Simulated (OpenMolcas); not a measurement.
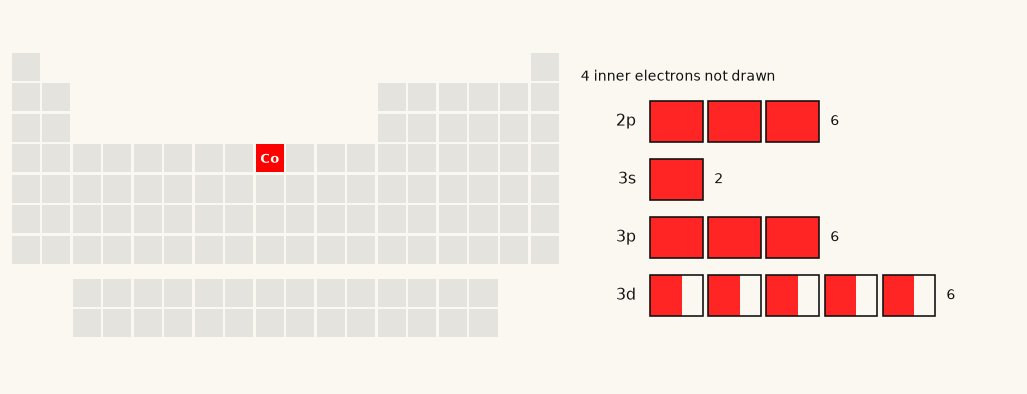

Left, the place of cobalt in the periodic table; right, the outer shells of the leading configuration of the lowest level: a box for each of the 2l + 1 orbitals, shaded by the share of the shell that is filled, with the electron count at the right.

## Co³⁺: multiconfigurational calculation (part 1 of 2)

Co³⁺, among 6 point charges of −2 e at 1.73 Å, trigonal prism (D3h), axial distortion 1.14, whose field is part of the energies. Computed at this level: state-averaged CASSCF, active space 6 electrons in the shell 3d, basis ANO-RCC-VDZP, DKH2 scalar Hamiltonian, spin-orbit coupling by RASSI with atomic mean-field integrals (OpenMolcas).

Input:
```
&GATEWAY
Coord
1

Co 0.0 0.0 0.0
Basis=ANO-RCC-VDZP
Group=NoSym
NoMove
AngMom=0.0 0.0 0.0
AMFI
XField
6 Angstrom 0
1.433796 0.000000 0.968054 -2.000000
-0.716898 1.241704 0.968054 -2.000000
-0.716898 -1.241704 0.968054 -2.000000
1.433796 0.000000 -0.968054 -2.000000
-0.716898 1.241704 -0.968054 -2.000000
-0.716898 -1.241704 -0.968054 -2.000000
&SEWARD
&RASSCF
FileOrb=start.orb
Symmetry=1
Spin=5
nActEl=6 0 0
Inactive=9
Ras2=5
CIRoot=5 5 1
SDav=5
CIMx=300
Iter=120 100
PrWF=0.3
OrbListing=Nothing
MaxOrb=0
SupSym
1
10 10 11 12 13 14 23 24 25 26 27
>>> COPY $Project.JobIph JOB001
&RASSCF
FileOrb=start.orb
Symmetry=1
Spin=3
nActEl=6 0 0
Inactive=9
Ras2=5
CIRoot=45 45 1
SDav=45
CIMx=300
Iter=120 100
PrWF=0.3
OrbListing=Nothing
MaxOrb=0
SupSym
1
10 10 11 12 13 14 23 24 25 26 27
>>> COPY $Project.JobIph JOB002
&RASSCF
FileOrb=start.orb
Symmetry=1
Spin=1
nActEl=6 0 0
Inactive=9
Ras2=5
CIRoot=50 50 1
SDav=50
CIMx=300
Iter=120 100
PrWF=0.3
OrbListing=Nothing
MaxOrb=0
SupSym
1
10 10 11 12 13 14 23 24 25 26 27
>>> COPY $Project.JobIph JOB003
&RASSI
NrOfJobIphs=3 5 45 50
1 2 3 4 5
1 2 3 4 5 6 7 8 9 10 11 12 13 14 15 16 17 18 19 20 21 22 23 24 25 26 27
28 29 30 31 32 33 34 35 36 37 38 39 40 41 42 43 44 45
1 2 3 4 5 6 7 8 9 10 11 12 13 14 15 16 17 18 19 20 21 22 23 24 25 26 27
28 29 30 31 32 33 34 35 36 37 38 39 40 41 42 43 44 45 46 47 48 49 50
IphNames
JOB001
JOB002
JOB003
EJob
SpinOrbit
DIPRint=1.0
SOCoupling=1000.0
Subsets=2
Property=9
'ANGMOM' 1 'ANGMOM' 2 'ANGMOM' 3 'MLTPL  1' 1 'MLTPL  1' 2 'MLTPL  1' 3
'AMFI' 1 'AMFI' 2 'AMFI' 3
SOProperty=3
'ANGMOM' 1 'ANGMOM' 2 'ANGMOM' 3
```

The file start.orb holds starting orbitals from an earlier step. A driver script formed the levels outside the program, from RASSI's spin-orbit matrix and the active-space energies, averaged over the components of each term or state.

Hardware: 1 CPU thread, shared host.

Run as:
```bash
OMP_NUM_THREADS=1 MOLCAS_MEM=1689 MOLCAS_PROJECT=a pymolcas a.inp > a.log  # once for each step of the input, in one work folder
```

The program's output (extracts):
```
--- SEWARD ---
Basis set label: CO.ANO-RCC...5S4P2D1F.

      Electronic valence basis set:
      ------------------
      Associated Effective Charge  27.000000 au
      Associated Actual Charge     27.000000 au
      Nuclear Model: Point charge

      Shell  nPrim  nBasis  Cartesian Spherical Contaminant
         s      21       5        X
         p      15       4        X
         d      10       2                 X
         f       6       1                 X
                  Relativistic Douglas-Kroll-Hess integrals:
                    - DKH order of Hamiltonian: 2
                    - DKH order of Properties : 0
                  Atomic mean-field integrals
--- RASSCF ---
Wave function specifications:
      -----------------------------

      Number of closed shell electrons          18
      Number of electrons in active shells       6
      Max number of holes in RAS1 space          0
      Max nr of electrons in RAS3 space          0
      Number of inactive orbitals                9
      Number of active orbitals                  5
      Number of secondary orbitals              20
      Spin quantum number                      2.0
      State symmetry                             1
Orbital specifications:
      -----------------------

      Symmetry species                           1
                                                 a
      Frozen orbitals                            0
      Inactive orbitals                          9
      Active orbitals                            5
      RAS1 orbitals                              0
      RAS2 orbitals                              5
      RAS3 orbitals                              0
      Secondary orbitals                        20
      Deleted orbitals                           0
      Number of basis functions                 34
      Number of CSFs                             5
      Number of root(s) required                 5
      Iter CI   SX   CI       RASSCF       Energy    max ROT     max BLB   max BLB  Level Ln srch  Step   QN
          iter iter root      energy       change     param      element    value   shift minimum  type update
 Nr of preliminary CI iterations:   1
      Total energies have been shifted. Add                -1000.00 au
        1   1    6    0  -400.54979684    0.00E+00  -1.74E-01*  11  24 1  4.70E-01*  0.00   0.00    SX    NO
        2   1    6    0  -400.80384661   -2.54E-01* -8.94E-02    9  22 1  3.55E-01*  0.00   0.00    SX    NO
        3   1    6    0  -400.83318487   -2.93E-02*  6.60E-02    8  21 1 -1.80E-01*  0.00   0.00    SX    NO
        4   1    6    0  -400.84908415   -1.59E-02* -4.78E-02    9  22 1  1.41E-01*  0.00   0.00    SX    NO
        5   1    6    0  -400.85498867   -5.90E-03*  1.90E-02    7  20 1 -1.02E-01*  0.00   0.57    LS   YES
        6   1    5    0  -400.86367052   -8.68E-03* -2.23E-03   14  27 1  6.37E-03*  0.00   1.09    QN   YES
        7   1    4    0  -400.86373841   -6.79E-05* -5.62E-05    9  22 1  7.67E-04*  0.00   0.99    QN   YES
        8   1    4    0  -400.86373861   -2.02E-07* -8.27E-06    9  22 1  9.15E-05   0.00   1.15    QN   YES
        9   1    2    0  -400.86373862   -3.62E-09  -3.47E-07   12  25 1  6.48E-07   0.00   1.00    QN   YES
      Convergence after  9 iterations
       10   1    2    0  -400.86373862    1.36E-12  -3.47E-07    8  21 1 -1.01E-07   0.00   1.00    QN   YES
      Natural orbitals and occupation numbers for root  1
      sym 1:   1.000000   1.000000   2.000000   1.000000   1.000000
      Natural orbitals and occupation numbers for root  2
      sym 1:   2.000000   1.000000   1.000000   1.000000   1.000000
      Natural orbitals and occupation numbers for root  3
      sym 1:   1.000000   1.000000   1.000000   1.000000   2.000000
::    RASSCF root number  1 Total energy:  -1400.88112587
::    RASSCF root number  2 Total energy:  -1400.86192429
::    RASSCF root number  3 Total energy:  -1400.86192428
::    RASSCF root number  4 Total energy:  -1400.85685932
::    RASSCF root number  5 Total energy:  -1400.85685932
--- RASSCF ---
Wave function specifications:
      -----------------------------

      Number of closed shell electrons          18
      Number of electrons in active shells       6
      Max number of holes in RAS1 space          0
      Max nr of electrons in RAS3 space          0
      Number of inactive orbitals                9
      Number of active orbitals                  5
      Number of secondary orbitals              20
      Spin quantum number                      1.0
      State symmetry                             1
Orbital specifications:
      -----------------------

      Symmetry species                           1
                                                 a
      Frozen orbitals                            0
      Inactive orbitals                          9
      Active orbitals                            5
      RAS1 orbitals                              0
      RAS2 orbitals                              5
      RAS3 orbitals                              0
      Secondary orbitals                        20
      Deleted orbitals                           0
      Number of basis functions                 34
      Number of CSFs                            45
      Number of root(s) required                45
      Iter CI   SX   CI       RASSCF       Energy    max ROT     max BLB   max BLB  Level Ln srch  Step   QN
          iter iter root      energy       change     param      element    value   shift minimum  type update
 Nr of preliminary CI iterations:   1
      Total energies have been shifted. Add                -1000.00 au
        1   1    4    0  -400.68511221    0.00E+00  -1.09E-02   11  24 1 -2.17E-02*  0.00   0.00    SX    NO
        2   1    5    0  -400.68563920   -5.27E-04* -5.93E-03    7  22 1 -2.28E-02*  0.00   0.00    SX    NO
        3   1    5    0  -400.68577223   -1.33E-04* -4.91E-03    7  22 1  1.44E-02*  0.00   0.00    SX    NO
        4   1    5    0  -400.68584501   -7.28E-05*  3.74E-03    7  22 1 -1.16E-02*  0.00   0.00    SX    NO
        5   1    5    0  -400.68588928   -4.43E-05* -1.61E-03    7  22 1  8.85E-03*  0.00   0.57    LS   YES
        6   1    4    0  -400.68595325   -6.40E-05* -1.48E-05    8  20 1  5.03E-05   0.00   1.01    QN   YES
        7   1    3    0  -400.68595326   -4.11E-09   3.99E-07    7  22 1 -2.82E-06   0.00   1.01    QN   YES
      Convergence after  7 iterations
        8   1    3    0  -400.68595326   -1.02E-11   3.99E-07    7  22 1 -5.02E-07   0.00   1.01    QN   YES
      Natural orbitals and occupation numbers for root  1
      sym 1:   1.306152   0.724249   1.306151   0.724249   1.939198
      Natural orbitals and occupation numbers for root  2
      sym 1:   1.306152   0.724249   1.306151   0.724249   1.939198
      Natural orbitals and occupation numbers for root  3
      sym 1:   1.087858   1.000000   1.087857   1.000000   1.824285
::    RASSCF root number  1 Total energy:  -1400.76187582
::    RASSCF root number  2 Total energy:  -1400.76187582
::    RASSCF root number  3 Total energy:  -1400.75910746
::    RASSCF root number  4 Total energy:  -1400.75910746
::    RASSCF root number  5 Total energy:  -1400.75122418
::    RASSCF root number  6 Total energy:  -1400.75122418
::    RASSCF root number  7 Total energy:  -1400.75060179
::    RASSCF root number  8 Total energy:  -1400.75060178
::    RASSCF root number  9 Total energy:  -1400.74528539
::    RASSCF root number 10 Total energy:  -1400.74390990
::    RASSCF root number 11 Total energy:  -1400.74165673
::    RASSCF root number 12 Total energy:  -1400.74165673
::    RASSCF root number 13 Total energy:  -1400.73490868
::    RASSCF root number 14 Total energy:  -1400.73490867
::    RASSCF root number 15 Total energy:  -1400.73331479
::    RASSCF root number 16 Total energy:  -1400.73331478
::    RASSCF root number 17 Total energy:  -1400.72725846
::    RASSCF root number 18 Total energy:  -1400.72725846
::    RASSCF root number 19 Total energy:  -1400.72704119
::    RASSCF root number 20 Total energy:  -1400.72497518
::    RASSCF root number 21 Total energy:  -1400.72497518
::    RASSCF root number 22 Total energy:  -1400.71982086
::    RASSCF root number 23 Total energy:  -1400.71982086
::    RASSCF root number 24 Total energy:  -1400.71666254
::    RASSCF root number 25 Total energy:  -1400.71666254
::    RASSCF root number 26 Total energy:  -1400.71320984
::    RASSCF root number 27 Total energy:  -1400.71320984
::    RASSCF root number 28 Total energy:  -1400.71247278
::    RASSCF root number 29 Total energy:  -1400.70671479
::    RASSCF root number 30 Total energy:  -1400.70671479
--- RASSCF ---
Wave function specifications:
      -----------------------------

      Number of closed shell electrons          18
      Number of electrons in active shells       6
      Max number of holes in RAS1 space          0
      Max nr of electrons in RAS3 space          0
      Number of inactive orbitals                9
      Number of active orbitals                  5
      Number of secondary orbitals              20
      Spin quantum number                      0.0
      State symmetry                             1
Orbital specifications:
      -----------------------

      Symmetry species                           1
                                                 a
      Frozen orbitals                            0
      Inactive orbitals                          9
      Active orbitals                            5
      RAS1 orbitals                              0
      RAS2 orbitals                              5
      RAS3 orbitals                              0
      Secondary orbitals                        20
      Deleted orbitals                           0
      Number of basis functions                 34
      Number of CSFs                            50
      Number of root(s) required                50
      Iter CI   SX   CI       RASSCF       Energy    max ROT     max BLB   max BLB  Level Ln srch  Step   QN
          iter iter root      energy       change     param      element    value   shift minimum  type update
 Nr of preliminary CI iterations:   1
      Total energies have been shifted. Add                -1000.00 au
        1   1    3    0  -400.59748030    0.00E+00  -5.44E-03   11  24 1 -1.09E-02*  0.00   0.00    SX    NO
        2   1    5    0  -400.59761112   -1.31E-04*  2.95E-03    7  22 1 -1.14E-02*  0.00   0.00    SX    NO
        3   1    5    0  -400.59764380   -3.27E-05* -2.45E-03    7  22 1  7.23E-03*  0.00   0.00    SX    NO
        4   1    5    0  -400.59766209   -1.83E-05* -1.87E-03    7  22 1 -5.82E-03*  0.00   0.00    SX    NO
        5   1    5    0  -400.59767315   -1.11E-05* -8.14E-04    7  22 1  4.47E-03*  0.00   0.56    LS   YES
        6   1    3    0  -400.59768951   -1.64E-05* -4.81E-06   11  24 1 -1.46E-05   0.00   1.00    QN   YES
        7   1    3    0  -400.59768951   -3.94E-10  -2.78E-07    7  22 1 -2.12E-06   0.00   1.05    QN   YES
      Convergence after  7 iterations
        8   1    3    0  -400.59768951   -3.64E-12  -2.78E-07    7  22 1 -2.58E-07   0.00   1.05    QN   YES
      Natural orbitals and occupation numbers for root  1
      sym 1:   1.000000   1.000000   1.000000   1.000000   2.000000
      Natural orbitals and occupation numbers for root  2
      sym 1:   1.000000   1.000000   1.000000   1.000000   2.000000
      Natural orbitals and occupation numbers for root  3
      sym 1:   1.414988   0.647040   1.414988   0.647040   1.875944
::    RASSCF root number  1 Total energy:  -1400.70567119
::    RASSCF root number  2 Total energy:  -1400.70567119
::    RASSCF root number  3 Total energy:  -1400.70337874
::    RASSCF root number  4 Total energy:  -1400.69992213
::    RASSCF root number  5 Total energy:  -1400.69992212
::    RASSCF root number  6 Total energy:  -1400.69782081
::    RASSCF root number  7 Total energy:  -1400.69782081
::    RASSCF root number  8 Total energy:  -1400.69133128
::    RASSCF root number  9 Total energy:  -1400.69133128
::    RASSCF root number 10 Total energy:  -1400.68974416
::    RASSCF root number 11 Total energy:  -1400.68974416
::    RASSCF root number 12 Total energy:  -1400.68762077
::    RASSCF root number 13 Total energy:  -1400.68762077
::    RASSCF root number 14 Total energy:  -1400.68446289
::    RASSCF root number 15 Total energy:  -1400.68446289
::    RASSCF root number 16 Total energy:  -1400.67850615
::    RASSCF root number 17 Total energy:  -1400.67850615
::    RASSCF root number 18 Total energy:  -1400.67556328
::    RASSCF root number 19 Total energy:  -1400.67399633
::    RASSCF root number 20 Total energy:  -1400.67399632
::    RASSCF root number 21 Total energy:  -1400.66112122
::    RASSCF root number 22 Total energy:  -1400.66112122
::    RASSCF root number 23 Total energy:  -1400.64378727
::    RASSCF root number 24 Total energy:  -1400.64274846
::    RASSCF root number 25 Total energy:  -1400.64008139
::    RASSCF root number 26 Total energy:  -1400.64008138
::    RASSCF root number 27 Total energy:  -1400.62675741
::    RASSCF root number 28 Total energy:  -1400.62675740
::    RASSCF root number 29 Total energy:  -1400.60559254
::    RASSCF root number 30 Total energy:  -1400.60559254
```

(Continued in part 2.) Outcome of the run: converged.

Cost: the OpenMolcas run behind this needed 22 s of wall time on one thread (processor not recorded).
